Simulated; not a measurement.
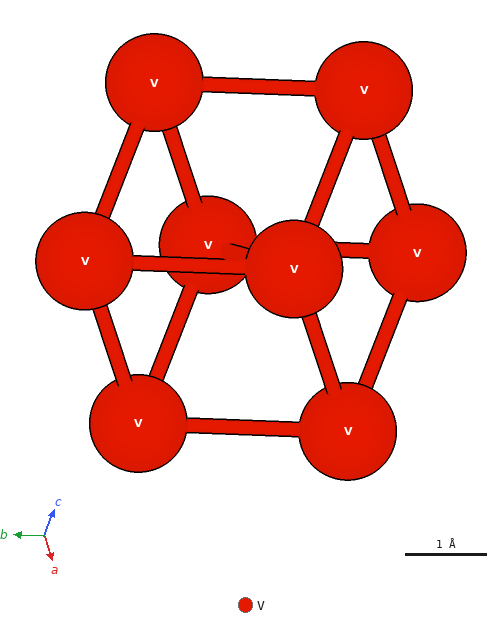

*The structure as given in the input (ball-and-stick view of the cell of the calculation, seen at an oblique angle).*

## Single-point calculation, with input and output: V

V (1 atom in the cell), computed with DFT, LDA, plane waves, PAW, spin-polarised.

The structure derives from an entry of the Crystallography Open Database.

**Input**
```yaml
crystal:
  lattice:
    - [-1.51435, 1.51435, 1.51435]
    - [1.51435, -1.51435, 1.51435]
    - [1.51435, 1.51435, -1.51435]
  atoms:
    - { symbol: V, position: [0.0, 0.0, 0.0] }
  symmetry: { detect: false }
magnetization:
  spin_polarized: true
  initial_magnetization: 0.0
  spin_locking: { lock_magnetization: hard }
kpoints:
  mp_grid: { grid: [15, 15, 15] }
scf:
  occupations: { method: fermi_dirac, width: 0.08 }
  lower_state_search: "off"
hamiltonian:
  xc: lda
  pseudopotentials: { kind: paw }
output:
  forces: true
  stress: true
  eigenvalues: true
  write_density: true
  write_potential: true
  elf: true
  volumetric_format: npy
```

Run on 1 thread of Arm Neoverse V1, 24 GiB of memory available, shared host.

Run as:
```bash
dft run input.yaml --threads 1 --pin off --max-ram 3072MiB --backend cpu --events-out ev --progress --plain --runs-dir out
```

**Log**
```
Warning: output.stress: scf.convergence.dr2_threshold = 1e-7 eV (the SCF's general default) is looser than the 1e-10 eV advised for a printed stress (1e-10 eV for each atom of the cell: 1). What an SCF threshold leaves in a stress goes as its square root, and in the free energy as the threshold itself, and one threshold admits the most on a small cell: of the crystals measured, under no hybrid functional and no lock of the moments, on runs that ended without the residual-converged pass, on stresses that held no estimate of that error, the worst erred by over 100 MPa in a component at 1e-7 eV an atom and by under 5 at 1e-10. Set scf.convergence.dr2_threshold to 1e-10 eV or tighter. The threshold is an SCF's pass mark: one that does not reach it within its budget of iterations ends unconverged, or closes short of it on a stop that the run arms, and scf.convergence.dr2_threshold's page says what that costs each kind of run
Engine: dft, aarch64-unknown-linux-gnu
Pseudopotentials: kind: paw
Pseudopotential: V, paw, valence charge 13, recommended cutoff 420 eV (normal), V.paw
Functional definition: SPW92
  exchange = slater_x
  correlation = pw_c
Crystal: 1 atoms, lattice volume = 13.891 Å³
Basis set: ecut = 420 eV, 249 PW (Γ)
Bands: 11, of which v1, the nominal top of the filled ones, is band 7 counted from 1 (6 counted from 0)
Symmetry: 1 space group operations
k-points: 1688 of 3375 (time reversal used)
Non-local potential: V, projectors of the file, l = 0: 3, l = 1: 2, l = 2: 3, l = 3: 1
PAW form: soft (Blöchl's): semilocal exchange-correlation on the pseudo side does not see the compensation charge
PAW frozen core: V, regenerated for the run's functional, and the local potential with it (the file was generated under x = pbe(κ = 0.804, μ = 0.2195149727645171), c = pbe(β = 0.06672455060314922))
PAW one-centre angular grid: V, 590 points (default); XC on 64 Gauss nodes
Initial density: superposition of atomic densities (chi_scale 0.1, normalization cell)
Initial wavefunctions: pseudopotential atomic-orbital guess
Functional: x = slater, c = lda
SCF iter   1: F=—  HF=-2860.716828 eV  |F-HF|=—  |Δ(HF+E_count)|=         —  Δρ=4.61e-2 (↑4.61e-2 ↓4.61e-2)  dr2=1.06e0  dr2_m=0.00e0  M=0.000 μB ∫|m|=0.000 μB  β_m=0.30  ethr=3.10e-3  ⟨swp⟩=4.0  Hψ=91358  notcnv=0
preconditioner: auto → none  [metal: Δε(μ)=0.037 eV  Ē_g=6.898 eV  σ=0.080 eV  W_gap=0.12  n_scr=0 (ndim 8)  ℏωp=22.3 eV  f_vac=0.000  D(μ)=1.60/eV (n_scr^D=18)]
SCF iter   2: F=—  HF=-2860.399326 eV  |F-HF|=—  |Δ(HF+E_count)|=   3.18e-1  Δρ=9.14e-3 (↑9.14e-3 ↓9.14e-3)  dr2=2.47e-2  dr2_m=0.00e0  M=0.000 μB ∫|m|=0.000 μB  β_m=0.32  ethr=3.10e-3  ⟨swp⟩=3.0  Hψ=49823  notcnv=0  defer=46
SCF iter   3: F=—  HF=-2860.393944 eV  |F-HF|=—  |Δ(HF+E_count)|=   5.38e-3  Δρ=5.59e-3 (↑5.59e-3 ↓5.59e-3)  dr2=4.23e-3  dr2_m=0.00e0  M=0.000 μB ∫|m|=0.000 μB  β_m=0.64  ethr=1.90e-4  ⟨swp⟩=2.1  Hψ=26752  notcnv=0  defer=46
SCF iter   4: F=—  HF=-2860.394499 eV  |F-HF|=—  |Δ(HF+E_count)|=   5.54e-4  Δρ=6.27e-4 (↑6.27e-4 ↓6.27e-4)  dr2=8.11e-5  dr2_m=0.00e0  M=0.000 μB ∫|m|=0.000 μB  β_m=0.82  ethr=3.26e-5  ⟨swp⟩=3.0  Hψ=36986  notcnv=0  defer=46
SCF iter   5: F=—  HF=-2860.394564 eV  |F-HF|=—  |Δ(HF+E_count)|=   6.50e-5  Δρ=1.40e-4 (↑1.40e-4 ↓1.40e-4)  dr2=8.29e-6  dr2_m=0.00e0  M=0.000 μB ∫|m|=0.000 μB  β_m=0.81  ethr=6.24e-7  ⟨swp⟩=2.1  Hψ=23376  notcnv=0  defer=46
SCF iter   6: F=-2860.394561 eV  HF=-2860.394561 eV  |F-HF|=3.93e-10  |Δ(HF+E_count)|=   2.58e-6  Δρ=1.93e-6 (↑1.93e-6 ↓1.93e-6)  dr2=1.38e-9  dr2_m=0.00e0  M=0.000 μB ∫|m|=0.000 μB  ethr=7.69e-10  ⟨swp⟩=4.9  Hψ=93733  notcnv=0
SCF 1 converged in 6 iterations: F = -2860.394561 eV  dr2 = 1.38e-9
  greatest PAW one-centre occupation: 1.000 electrons in one spin orbital (limit 2), on the V atom at site 0 (counted from 0), in its partial waves of l = 0
SCF converged after 6 iterations
Stability checked in part: among states of this total moment the steps that led to this state did not find it unstable. No probe was made; neither looks for a lower state of another moment (fixed_total_moment; see scf.lower_state_search)
Magnetization: 0.0000 μB (6.5000 up, 6.5000 down)
Absolute magnetization: 0.0000 μB (∫|ρ↑−ρ↓|)
Spin contamination: 0.0000 ħ² per cell (⟨S²⟩ above its minimum at these occupations)
Per-site moments (μB) at R_I (Å): [(0.0, 1.081959095432296)]
Free energy (F): -2860.394561 eV
Harris-Foulkes:  -2860.394561 eV  (|F-HF|=3.93e-10)
Internal energy: -2860.357744 eV  (E = F + TS)
E sigma→0 (E₀):  -2860.376152 eV
Entropy (-TS):   -0.036818 eV (-36.818 meV/atom)
Fermi energy:    15.631479 (↑ 15.631479, ↓ 15.631479) eV
--- Per-component energies (eV) ---
  E_band       = -153.454472
  E_kinetic    = 335.279445
  E_local      = -920.163475  (includes V_loc(G=0)·N_el)
  E_nonlocal   = -40.924805
  E_hartree    = 417.499334
  E_xc         = -129.013071
  E_vxc        = -164.457346  (∫ρ·V_xc dr)
  E_paw        = -1061.331758  (= ΣΔE_a)
  E_vpaw       = -198.185742  (= ΣTr[D̂ρ^β])
  E_aug_tail   = 0.000240  (compensation charges beyond the density's cutoff)
  E_ewald      = -1462.049804
  E_core_change = 0.346150  (= ΣΔE_core)
  E_smearing   = -0.036818  (= −TS)
  E_closure    = 0.000000  (closes the sum)
  Σ components = -2860.394561   (vs F -2860.394561, Δ=0.00e0)
--- Forces (eV/Å), atoms counted from 1 ---
  atom   1  V     -0.00000002     0.00000001     0.00000000
  max |Σ_I F_I| component: 2.49e-8 eV/Å
--- Stress (GPa, compression-positive) ---
      -17.709752       0.000008       0.000025
        0.000008     -17.709752       0.000010
        0.000025       0.000010     -17.709752
  P = ⅓ Tr σ = -17.7098 GPa (-177.098 kbar)
--- Band table (eV; the first three rows and the last of 3376) ---
  k-point 0 ↑: bands = ["-47.4996", "-21.1571", "-21.1571", "-21.1571", "9.1538", "15.9999", "15.9999", "15.9999", "17.9197", "17.9197", "35.9894"]
  k-point 1 ↑: bands = ["-47.4918", "-21.1950", "-21.1687", "-21.1573", "9.3284", "15.9270", "15.9847", "16.1239", "17.8371", "17.9243", "35.6271"]
  k-point 2 ↑: bands = ["-47.4698", "-21.3012", "-21.2016", "-21.1580", "9.8318", "15.7264", "15.9079", "16.4850", "17.6694", "17.9428", "34.5721"]
  k-point 1687 ↓: bands = ["-47.3310", "-21.8987", "-21.4137", "-21.1961", "12.7823", "14.5780", "15.8979", "17.9218", "18.2152", "19.8712", "26.8369"]
```

**File rho_z.tsv**
```
# z_ang	rho[e/angstrom^3]	rho_spin[e/angstrom^3]
# format = dft-planar-average/11
# lattice	-1.514350000	1.514350000	1.514350000
# lattice	1.514350000	-1.514350000	1.514350000
# lattice	1.514350000	1.514350000	-1.514350000
# sites	1
# site	23	0.000000000	0.000000000	0.000000000
0.000000	2.051367e0	0.000000e0
0.145718	1.939879e0	0.000000e0
0.291437	1.642107e0	0.000000e0
0.437155	1.250720e0	0.000000e0
0.582874	8.722153e-1	0.000000e0
0.728592	5.815177e-1	0.000000e0
0.874310	4.004222e-1	0.000000e0
1.020029	3.087545e-1	0.000000e0
1.165747	2.708810e-1	0.000000e0
1.311466	2.608757e-1	0.000000e0
1.457184	2.708810e-1	0.000000e0
1.602902	3.087545e-1	0.000000e0
1.748621	4.004222e-1	0.000000e0
1.894339	5.815177e-1	0.000000e0
2.040058	8.722153e-1	0.000000e0
2.185776	1.250720e0	0.000000e0
2.331494	1.642107e0	0.000000e0
2.477213	1.939879e0	0.000000e0
```

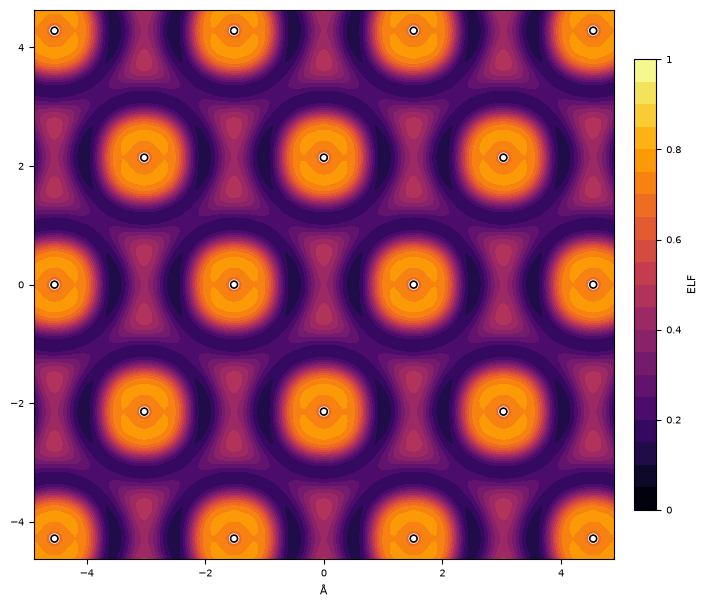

*Electron localisation function on the (101) plane of the conventional cell. Circles mark the nuclei in the plane (V).*

Atoms in the plane: V. V–V (2.62 Å): the ELF is about 0.25 at the midpoint (no localised pair between them). The strong features right at V lie inside the PAW spheres (semicore, d or f shells) and say nothing about bonding. In a PAW calculation such maps are meaningful between the atoms, not at the nuclei.

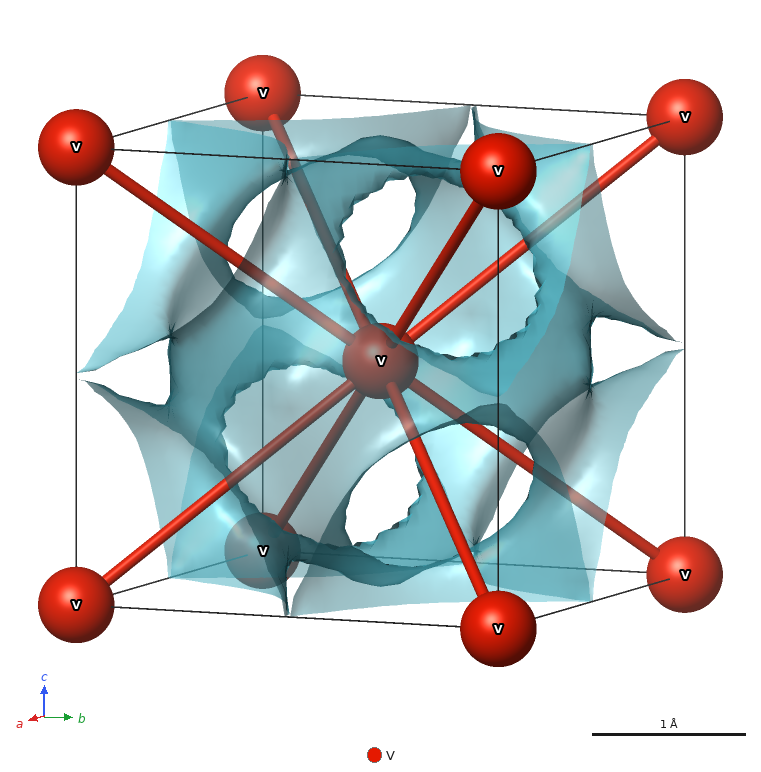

*Isosurface of the ELF at 0.4 (cyan), seen slightly off an axis. Only the valence region is drawn (cores and ρ < 0.01 e/Å³ removed). Sticks mark near contacts. The outline is the cell set on symmetry axes.*

Along the contacts the grid gives the following. V–V (2.62 Å): the ELF is about 0.25 at the midpoint; no localised pair between them.

**Key numbers**

| quantity | value |
| --- | --- |
| outcome | converged |
| space group (tolerance 0.01 Å) | Im-3m (229) |
| electrons treated | 13 |
| free energy | −2860.3946 eV |
| Fermi energy | 15.631 eV |
| net moment of the cell | 0.00 μB |
| integrated absolute moment | 0.00 μB |
| pressure | −17.71 GPa |
| largest force (length of the vector) | under 0.001 eV/Å |
| wall time | 38 s |
| peak memory | 0.71 GiB |

**Notes**

Settings chosen away from the usual ones: hamiltonian.xc = "lda", crystal.symmetry = {"detect": false}. Warnings of the run: the SCF threshold is looser than advised for the printed stress. The cell is under a tension of 17.7 GPa at this level, so it is not at its equilibrium volume.
